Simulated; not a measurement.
## Run report: CH6GaNO, molecular dynamics (part 1 of 2)

System: CH6GaNO, SMILES NC[O][GaH2].
Method: RKS revPBE/6-31G*.

The geometry comes from this level: PBE0-D4/def2-TZVP. Figures and captions count atoms from 1; the log counts them from 0 in places.

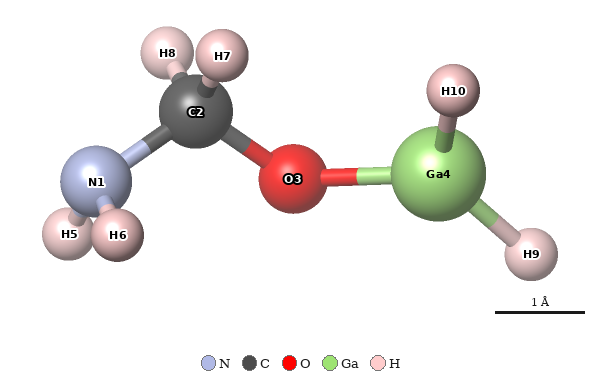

**Figure 1.** The input geometry (ball-and-stick view, seen at a tilt; atoms are numbered from 1 in the order of the input). Sticks mark near contacts. Bond lengths as drawn: C–H 1.10 Å, C–N 1.43 Å, C–O 1.41 Å, Ga–H 1.56 to 1.57 Å, Ga–O 1.78 Å and H–N 1.01 Å.

Results in brief

| quantity | value |
| --- | --- |
| outcome | finished |
| mean temperature over the second half | 520 K |
| trajectory | 30 steps, 30 fs |
| ensemble | nvt_nose_hoover |
| temperature in the input | 1000 K |
| time step | 1 fs |
| potential energy (last step) | −57036.6092 eV |
| SCF solution under orbital rotations (last step) | stable |
| largest force (length of the vector) (last step) | 1.829 eV/Å |
| dipole moment (last step) | 1.04 D |
| hardware | 4 threads of Arm Neoverse V2, 23 GiB of memory available, shared host |
| wall time | 24 s (CPU time 89 s) |
| peak memory | 0.14 GiB |

Notes

So short a trajectory is not equilibrated. The temperature stays far from the 1000 K of the thermostat over the second half: the run isn't equilibrated.

The input
```yaml
crystal:
  periodic: [false, false, false]
  atoms:
    - {symbol: N, position_ang: [-0.794926, 1.508867, -0.712440]}
    - {symbol: C, position_ang: [0.086631, 0.388885, -0.796590]}
    - {symbol: O, position_ang: [-0.348021, -0.741906, -0.066852]}
    - {symbol: Ga, position_ang: [0.599469, -1.512804, 1.233538]}
    - {symbol: H, position_ang: [-1.724031, 1.253004, -1.022777]}
    - {symbol: H, position_ang: [-0.870213, 1.841611, 0.240771]}
    - {symbol: H, position_ang: [1.082057, 0.712471, -0.463436]}
    - {symbol: H, position_ang: [0.162178, 0.096044, -1.849437]}
    - {symbol: H, position_ang: [-0.081735, -2.757573, 1.870117]}
    - {symbol: H, position_ang: [1.971692, -0.839699, 1.570008]}
basis:
  gaussian: {orbitals: "6-31G*"}
hamiltonian: {xc: {name: revPBE}}
md: {timestep: 1 fs, n_steps: 30, ensemble: nvt_nose_hoover, temperature: 1000, initial_velocities: maxwell_boltzmann, seed: 509}
```

Launch command:
```bash
dft run in.yaml --threads 4 --pin off --events-out ev --progress --plain --max-ram 10444MiB
```

Output
```
Functional definition: revPBE
  name "revPBE"
  cite "Zhang & Yang, Phys. Rev. Lett. 80, 890 (1998) doi:10.1103/PhysRevLett.80.890"
  cite "Perdew, Burke & Ernzerhof, Phys. Rev. Lett. 77, 3865 (1996) doi:10.1103/PhysRevLett.77.3865"
  parameter kappa = 1.245
  parameter beta = 0.06672455060314922
  exchange = pbe_x(kappa = kappa, mu = beta*pi^2/3)
  correlation = pbe_c(beta = beta)
1146 factors; their error is unknown
mean field evaluation 1: about -57026.9889 eV, gradient 7.3e1 eV
mean field evaluation 2: about -56942.2543 eV, gradient 1.9e2 eV
mean field evaluation 4: about -57036.0380 eV, gradient 2.3e1 eV
mean field evaluation 8: about -57036.9751 eV, gradient 7.2e-2 eV
mean field evaluation 16: about -57036.9264 eV, gradient 6.7e-5 eV
mean field -57036.92641632 eV, -2096.0683847825 hartree, gradient 6.7e-5 eV, S^2 0.000000; 0 other end points of the search recorded, 0 dependent functions left out
the calculation of the forces begins
reference -57036.92647604 eV, -2096.0683869772 hartree; 29, 29 occupied and 63, 63 virtual orbitals, 1146 factors
md step     0: t =     0.00 fs  T =  1000.0 K  F+E_penalty+E_count = -57036.92641632 eV  E_kin = 1.034080 eV  conserved = -57035.89233633 eV  (28 SCF iters)
these checks for a lower state are left out or cut short: starts, cluster_reference, orbital_swaps, neighbouring_geometries, increment
1146 factors; their error is unknown
mean field -57036.86534619 eV, -2096.0661404967 hartree, gradient 8.6e-6 eV, S^2 0.000000; 0 other end points of the search recorded, 0 dependent functions left out
the calculation of the forces begins
reference -57036.86540577 eV, -2096.0661426861 hartree; 29, 29 occupied and 63, 63 virtual orbitals, 1146 factors
md step     1: t =     1.00 fs  T =   945.0 K  F+E_penalty+E_count = -57036.86534619 eV  E_kin = 0.977172 eV  conserved = -57035.88817517 eV  (32 SCF iters)
[... from here on the SCF iterations and repeated set-up lines of each step are left out, up to the last step ...]
md step     2: t =     2.00 fs  T =   778.3 K  F+E_penalty+E_count = -57036.68555273 eV  E_kin = 0.804816 eV  conserved = -57035.88075108 eV  (32 SCF iters)
md step     3: t =     3.00 fs  T =   601.3 K  F+E_penalty+E_count = -57036.49784054 eV  E_kin = 0.621763 eV  conserved = -57035.87613320 eV  (32 SCF iters)
md step     4: t =     4.00 fs  T =   483.9 K  F+E_penalty+E_count = -57036.37579286 eV  E_kin = 0.500442 eV  conserved = -57035.87548257 eV  (32 SCF iters)
md step     5: t =     5.00 fs  T =   437.2 K  F+E_penalty+E_count = -57036.33017732 eV  E_kin = 0.452139 eV  conserved = -57035.87828364 eV  (31 SCF iters)
md step     6: t =     6.00 fs  T =   424.6 K  F+E_penalty+E_count = -57036.32004211 eV  E_kin = 0.439030 eV  conserved = -57035.88141329 eV  (33 SCF iters)
md step     7: t =     7.00 fs  T =   412.3 K  F+E_penalty+E_count = -57036.30578236 eV  E_kin = 0.426357 eV  conserved = -57035.88002853 eV  (33 SCF iters)
md step     8: t =     8.00 fs  T =   422.8 K  F+E_penalty+E_count = -57036.31320929 eV  E_kin = 0.437194 eV  conserved = -57035.87687111 eV  (31 SCF iters)
md step     9: t =     9.00 fs  T =   497.8 K  F+E_penalty+E_count = -57036.39132968 eV  E_kin = 0.514782 eV  conserved = -57035.87773712 eV  (31 SCF iters)
md step    10: t =    10.00 fs  T =   624.4 K  F+E_penalty+E_count = -57036.52694125 eV  E_kin = 0.645728 eV  conserved = -57035.88286710 eV  (31 SCF iters)
md step    11: t =    11.00 fs  T =   728.6 K  F+E_penalty+E_count = -57036.63883826 eV  E_kin = 0.753400 eV  conserved = -57035.88770518 eV  (31 SCF iters)
md step    12: t =    12.00 fs  T =   743.3 K  F+E_penalty+E_count = -57036.65183028 eV  E_kin = 0.768638 eV  conserved = -57035.88616836 eV  (32 SCF iters)
md step    13: t =    13.00 fs  T =   679.8 K  F+E_penalty+E_count = -57036.58043888 eV  E_kin = 0.702984 eV  conserved = -57035.88115672 eV  (32 SCF iters)
md step    14: t =    14.00 fs  T =   599.4 K  F+E_penalty+E_count = -57036.49378974 eV  E_kin = 0.619874 eV  conserved = -57035.87831278 eV  (32 SCF iters)
md step    15: t =    15.00 fs  T =   541.1 K  F+E_penalty+E_count = -57036.43365401 eV  E_kin = 0.559544 eV  conserved = -57035.87917510 eV  (33 SCF iters)
md step    16: t =    16.00 fs  T =   498.1 K  F+E_penalty+E_count = -57036.38992355 eV  E_kin = 0.515064 eV  conserved = -57035.88058277 eV  (32 SCF iters)
md step    17: t =    17.00 fs  T =   456.3 K  F+E_penalty+E_count = -57036.34534337 eV  E_kin = 0.471876 eV  conserved = -57035.87984571 eV  (30 SCF iters)
md step    18: t =    18.00 fs  T =   419.6 K  F+E_penalty+E_count = -57036.30800066 eV  E_kin = 0.433877 eV  conserved = -57035.88115436 eV  (32 SCF iters)
md step    19: t =    19.00 fs  T =   377.6 K  F+E_penalty+E_count = -57036.26457537 eV  E_kin = 0.390508 eV  conserved = -57035.88173967 eV  (33 SCF iters)
md step    20: t =    20.00 fs  T =   338.4 K  F+E_penalty+E_count = -57036.21813519 eV  E_kin = 0.349928 eV  conserved = -57035.87650283 eV  (33 SCF iters)
md step    21: t =    21.00 fs  T =   354.7 K  F+E_penalty+E_count = -57036.23500324 eV  E_kin = 0.366815 eV  conserved = -57035.87713659 eV  (33 SCF iters)
md step    22: t =    22.00 fs  T =   419.1 K  F+E_penalty+E_count = -57036.30565851 eV  E_kin = 0.433334 eV  conserved = -57035.88205433 eV  (33 SCF iters)
md step    23: t =    23.00 fs  T =   473.1 K  F+E_penalty+E_count = -57036.36031960 eV  E_kin = 0.489209 eV  conserved = -57035.88179778 eV  (31 SCF iters)
md step    24: t =    24.00 fs  T =   506.7 K  F+E_penalty+E_count = -57036.39202828 eV  E_kin = 0.523997 eV  conserved = -57035.87982520 eV  (33 SCF iters)
md step    25: t =    25.00 fs  T =   540.0 K  F+E_penalty+E_count = -57036.42494763 eV  E_kin = 0.558368 eV  conserved = -57035.87961132 eV  (31 SCF iters)
md step    26: t =    26.00 fs  T =   581.3 K  F+E_penalty+E_count = -57036.46578449 eV  E_kin = 0.601140 eV  conserved = -57035.87905884 eV  (31 SCF iters)
md step    27: t =    27.00 fs  T =   639.2 K  F+E_penalty+E_count = -57036.52374236 eV  E_kin = 0.660986 eV  conserved = -57035.87873227 eV  (31 SCF iters)
md step    28: t =    28.00 fs  T =   710.0 K  F+E_penalty+E_count = -57036.59879652 eV  E_kin = 0.734190 eV  conserved = -57035.88236289 eV  (31 SCF iters)
md step    29: t =    29.00 fs  T =   749.4 K  F+E_penalty+E_count = -57036.64076409 eV  E_kin = 0.774973 eV  conserved = -57035.88552188 eV  (32 SCF iters)
these checks for a lower state are left out or cut short: starts, cluster_reference, orbital_swaps, neighbouring_geometries, increment
1146 factors; their error is unknown
mean field -57036.60911695 eV, -2096.0567242456 hartree, gradient 1.0e-5 eV, S^2 0.000000; 0 other end points of the search recorded, 0 dependent functions left out
the calculation of the forces begins
reference -57036.60917652 eV, -2096.0567264347 hartree; 29, 29 occupied and 63, 63 virtual orbitals, 1146 factors
1146 factors; their error is unknown
mean field evaluation 256: about -57036.6637 eV, gradient 6.2e-1 eV
mean field -57036.60911695 eV, -2096.0567242456 hartree, gradient 3.6e-5 eV, S^2 0.000000; 1 other end points of the search recorded, 0 dependent functions left out
the calculation of the forces begins
reference -57036.60917652 eV, -2096.0567264347 hartree; 29, 29 occupied and 63, 63 virtual orbitals, 1146 factors
md step    30: t =    30.00 fs  T =   723.2 K  F+E_penalty+E_count = -57036.60911695 eV  E_kin = 0.747853 eV  conserved = -57035.88303170 eV  (31 SCF iters)
```

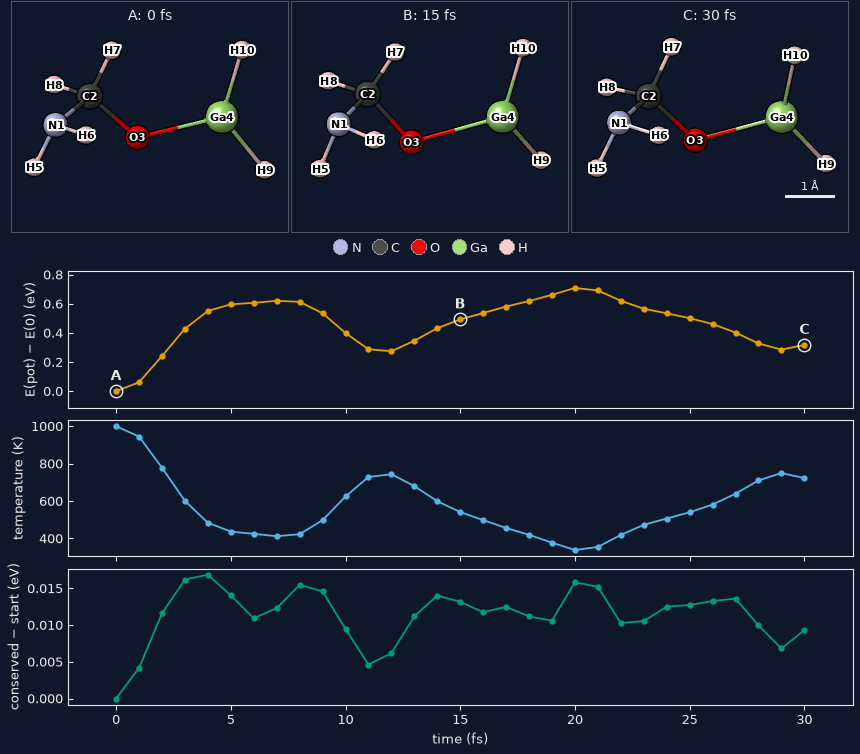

**Figure 2.** Frames of the molecular dynamics (ball-and-stick, seen at a tilt) above the curves, on which the letters mark them. The trajectory kept here has 31 frames over 30 fs. The temperature starts at 1000 K, ranges from 338 to 1000 K and averages 520 K over the second half. The potential energy ends 0.317 eV above its first value. The conserved quantity stays within 0.017 eV. After an unweighted best fit of the last frame on the first, the root-mean-square displacement is 0.22 Å, and H10 has moved furthest (0.42 Å).

```
Total energy: -57036.60917652 eV, -2096.0567264347 hartree
Atom 0 at    -0.717834     1.577465    -0.600510 Å, force     0.034413    -0.957238     0.072329 eV/Å
Atom 1 at     0.080851     0.364876    -0.833429 Å, force    -0.291126    -0.497123     0.209155 eV/Å
Atom 2 at    -0.406584    -0.936137    -0.200606 Å, force     0.713463     1.636188    -0.354396 eV/Å
Atom 3 at     0.597706    -1.480696     1.245632 Å, force    -0.059991     0.494484    -0.452400 eV/Å
Atom 4 at    -1.729602     1.432688    -0.832535 Å, force     0.825069    -0.270680    -0.278812 eV/Å
Atom 5 at    -0.740682     1.600354     0.397011 Å, force    -0.140431     0.831464     1.623383 eV/Å
Atom 6 at     1.180851     0.505201    -0.615489 Å, force    -0.888222     0.289088     0.370552 eV/Å
Atom 7 at     0.023135     0.271757    -1.890354 Å, force    -0.029493    -0.931548    -1.502249 eV/Å
Atom 8 at     0.045166    -2.785718     1.837493 Å, force    -0.108976    -0.469570     0.289965 eV/Å
Atom 9 at     1.810158    -0.523654     1.619122 Å, force    -0.054706    -0.125066     0.022472 eV/Å
Dipole moment:     0.043858    -0.012002     0.210736 e Å
```

Trajectory as extended XYZ (Å, eV, eV/Å), 31 frames, from step=0 to step=30
```
10
Properties=species:S:1:pos:R:3:forces:R:3 step=0 time_fs=0.0 energy=-57036.92642 temperature=1000.0
N    -0.7949    1.5089   -0.7124    0.2233   0.5805  -0.4431
C     0.0866    0.3889   -0.7966    0.3095   0.2966  -0.1894
O    -0.3480   -0.7419   -0.0669   -0.7697  -0.5755  -0.0886
Ga    0.5995   -1.5128    1.2335    0.3492  -0.2361   0.4273
H    -1.7240    1.2530   -1.0228   -0.5306  -0.1532  -0.1352
H    -0.8702    1.8416    0.2408   -0.0672   0.1489   0.5521
H     1.0821    0.7125   -0.4634    0.3567   0.1371   0.0956
H     0.1622    0.0960   -1.8494    0.0177  -0.1087  -0.3846
H    -0.0817   -2.7576    1.8701   -0.1264  -0.1974   0.0985
H     1.9717   -0.8397    1.5700    0.2374   0.1077   0.0674
10
Properties=species:S:1:pos:R:3:forces:R:3 step=1 time_fs=1.0 energy=-57036.86535 temperature=945.0
N    -0.7855    1.5006   -0.7127   -1.2422   0.9367  -0.2551
C     0.0787    0.3908   -0.7848    0.5956  -0.4071  -2.2889
O    -0.3551   -0.7378   -0.0823   -0.6611  -1.0323   0.4240
Ga    0.6003   -1.5112    1.2357    0.1090  -0.3752   0.2565
H    -1.7561    1.2550   -1.0204    0.7782   0.1021   0.3180
H    -0.8327    1.7910    0.2611   -0.3193   0.3089   0.3787
H     1.0755    0.7008   -0.4774    0.6440   0.2743   0.3099
H     0.1625    0.1203   -1.8910   -0.0476   0.0068   0.8185
H    -0.0727   -2.7943    1.8606   -0.0147   0.0747  -0.0191
H     1.9859   -0.8531    1.5669    0.1581   0.1111   0.0577
10
Properties=species:S:1:pos:R:3:forces:R:3 step=2 time_fs=2.0 energy=-57036.68555 temperature=778.3
N    -0.7770    1.4930   -0.7131   -2.2487   1.4947   0.3443
C     0.0712    0.3924   -0.7748    1.0786  -0.8924  -3.7554
O    -0.3627   -0.7344   -0.0974   -0.5623  -1.4562   0.8853
Ga    0.6011   -1.5096    1.2380   -0.0719  -0.5047   0.1041
H    -1.7808    1.2580   -1.0150    1.6046   0.2065   0.5799
H    -0.7982    1.7433    0.2851   -0.5563   0.4178  -0.0388
H     1.0751    0.6917   -0.4885    0.7014   0.3253   0.4234
H     0.1624    0.1446   -1.9247   -0.0825  -0.0218   1.5319
H    -0.0639   -2.8302    1.8510    0.0806   0.3266  -0.1165
H     2.0017   -0.8655    1.5644    0.0566   0.1042   0.0418
10
Properties=species:S:1:pos:R:3:forces:R:3 step=3 time_fs=3.0 energy=-57036.49784 temperature=601.3
N    -0.7701    1.4864   -0.7132   -2.7140   2.1023   1.1388
C     0.0645    0.3933   -0.7679    1.7603  -1.1541  -4.6187
O    -0.3705   -0.7318   -0.1120   -0.4693  -1.8364   1.2885
Ga    0.6019   -1.5081    1.2402   -0.1972  -0.6026  -0.0432
H    -1.7901    1.2630   -1.0040    1.8782   0.1851   0.6360
H    -0.7690    1.6997    0.3088   -0.7581   0.5334  -0.4943
H     1.0814    0.6858   -0.4955    0.4939   0.2854   0.4396
H     0.1615    0.1686   -1.9437   -0.0882  -0.1387   1.8153
H    -0.0542   -2.8631    1.8402    0.1491   0.5328  -0.1846
H     2.0180   -0.8768    1.5623   -0.0548   0.0929   0.0227
10
Properties=species:S:1:pos:R:3:forces:R:3 step=4 time_fs=4.0 energy=-57036.37579 temperature=483.9
N    -0.7650    1.4812   -0.7126   -2.6411   2.6389   1.9150
C     0.0593    0.3932   -0.7647    2.5048  -1.2165  -4.9876
O    -0.3787   -0.7303   -0.1259   -0.3756  -2.1598   1.6298
Ga    0.6027   -1.5066    1.2425   -0.2787  -0.6588  -0.1945
H    -1.7815    1.2697   -0.9870    1.6146   0.0716   0.5060
H    -0.7471    1.6611    0.3277   -0.9003   0.6741  -0.8107
H     1.0925    0.6826   -0.4982    0.1207   0.1873   0.3951
H     0.1598    0.1914   -1.9454   -0.0683  -0.3001   1.7641
H    -0.0431   -2.8908    1.8277    0.1873   0.6804  -0.2209
H     2.0338   -0.8873    1.5603   -0.1633   0.0828   0.0036
10
Properties=species:S:1:pos:R:3:forces:R:3 step=5 time_fs=5.0 energy=-57036.33018 temperature=437.2
N    -0.7617    1.4779   -0.7107   -1.9920   3.0527   2.5566
C     0.0561    0.3922   -0.7654    3.1148  -1.1058  -4.8985
O    -0.3871   -0.7302   -0.1388   -0.2737  -2.4095   1.9051
Ga    0.6034   -1.5053    1.2447   -0.3300  -0.6712  -0.3555
H    -1.7573    1.2772   -0.9651    0.7916  -0.1232   0.2041
H    -0.7338    1.6290    0.3388   -0.9621   0.8246  -0.9019
H     1.1047    0.6812   -0.4972   -0.2656   0.0740   0.3273
H     0.1574    0.2113   -1.9301   -0.0205  -0.4848   1.4015
H    -0.0303   -2.9121    1.8130    0.1955   0.7646  -0.2263
H     2.0480   -0.8969    1.5585   -0.2580   0.0786  -0.0124
10
Properties=species:S:1:pos:R:3:forces:R:3 step=6 time_fs=6.0 energy=-57036.32004 temperature=424.6
N    -0.7598    1.4767   -0.7070   -0.8114   3.3255   2.9705
C     0.0554    0.3903   -0.7701    3.4286  -0.8464  -4.2825
O    -0.3956   -0.7315   -0.1505   -0.1544  -2.5678   2.1069
Ga    0.6041   -1.5040    1.2469   -0.3627  -0.6411  -0.5291
H    -1.7256    1.2834   -0.9412   -0.5250  -0.3883  -0.2292
H    -0.7297    1.6048    0.3413   -0.9327   0.9572  -0.7409
H     1.1143    0.6805   -0.4931   -0.5487  -0.0232   0.2571
H     0.1548    0.2265   -1.9015    0.0611  -0.6834   0.6736
H    -0.0155   -2.9260    1.7962    0.1754   0.7842  -0.2031
H     2.0598   -0.9059    1.5565   -0.3303   0.0833  -0.0231
10
Properties=species:S:1:pos:R:3:forces:R:3 step=7 time_fs=7.0 energy=-57036.30578 temperature=412.3
N    -0.7584    1.4777   -0.7012    0.4341   3.4010   2.9842
C     0.0575    0.3877   -0.7783    3.3622  -0.4750  -3.0507
O    -0.4042   -0.7343   -0.1609   -0.0084  -2.6187   2.2252
Ga    0.6048   -1.5029    1.2490   -0.3843  -0.5704  -0.7151
H    -1.6989    1.2860   -0.9196   -1.8442  -0.6458  -0.6526
H    -0.7345    1.5897    0.3367   -0.8162   1.0439  -0.3320
H     1.1188    0.6796   -0.4865   -0.6742  -0.0899   0.1912
H     0.1528    0.2352   -1.8664    0.1764  -0.8825  -0.4690
H     0.0009   -2.9324    1.7774    0.1291   0.7389  -0.1539
H     2.0684   -0.9140    1.5542   -0.3744   0.0986  -0.0273
10
Properties=species:S:1:pos:R:3:forces:R:3 step=8 time_fs=8.0 energy=-57036.31321 temperature=422.8
N    -0.7568    1.4811   -0.6934    0.8415   3.1520   2.4034
C     0.0622    0.3848   -0.7889    2.9215  -0.0644  -1.3584
O    -0.4129   -0.7387   -0.1700    0.1711  -2.5541   2.2539
Ga    0.6053   -1.5018    1.2510   -0.3987  -0.4604  -0.9096
H    -1.6899    1.2823   -0.9042   -2.2375  -0.7230  -0.8381
H    -0.7471    1.5846    0.3290   -0.6377   1.0602   0.2598
H     1.1167    0.6778   -0.4780   -0.6302  -0.1226   0.1321
H     0.1525    0.2355   -1.8358    0.2985  -1.0411  -1.8371
H     0.0185   -2.9318    1.7572    0.0586   0.6285  -0.0816
H     2.0734   -0.9212    1.5518   -0.3872   0.1250  -0.0246
```
